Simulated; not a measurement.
# AuSb₂: phonons at three volumes

AuSb₂ (space group Fm3̄m, No. 225), a = 6.774 Å. Phonons computed with PBEsol in the unnamed code at this volume V and at 0.97 and 1.03 V.

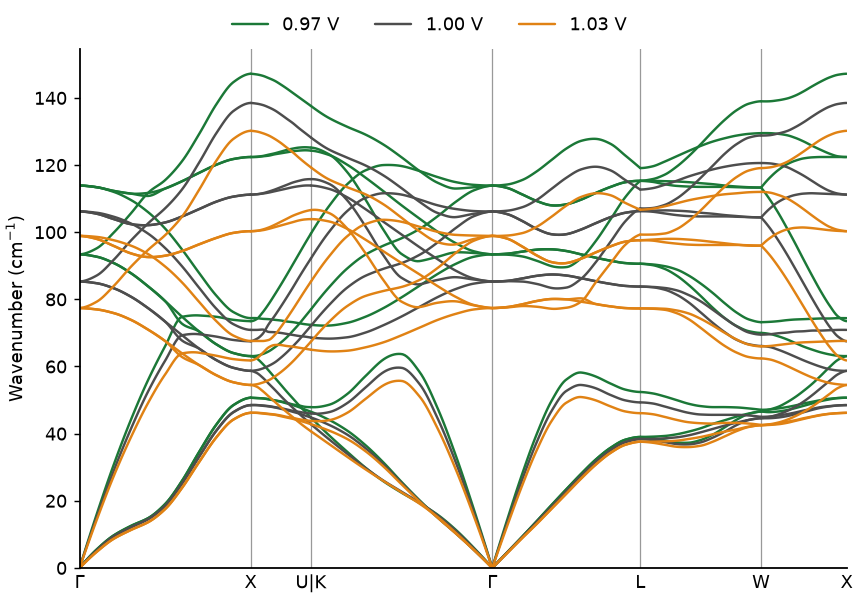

From 97 to 103 % of the volume the highest frequency goes from 147 cm⁻¹ to 130 cm⁻¹. Every branch softens as the crystal expands.

Measured cost of this study's runs, whether or not they are used above (unnamed code, PBEsol, Sb2Au, 3 atoms, cutoff 420 eV), all on 4 threads of Arm Neoverse V2, shared host:

| run | k-mesh | q-mesh | runs | wall time |
| --- | --- | --- | --- | --- |
| SCF | 6×6×6 | – | 1 | 0.92 s |
| cell relaxation | 12×12×12 | – | 2 | 10 to 13 s each |
| DFPT phonons | 12×12×12 | – | 1 | 34 s |
| DFPT phonons | 12×12×12 | 4×4×4 | 3 | 15 to 26 min each |
| SCF | 12×12×12 | – | 2 | 2.7 to 3.1 s each |
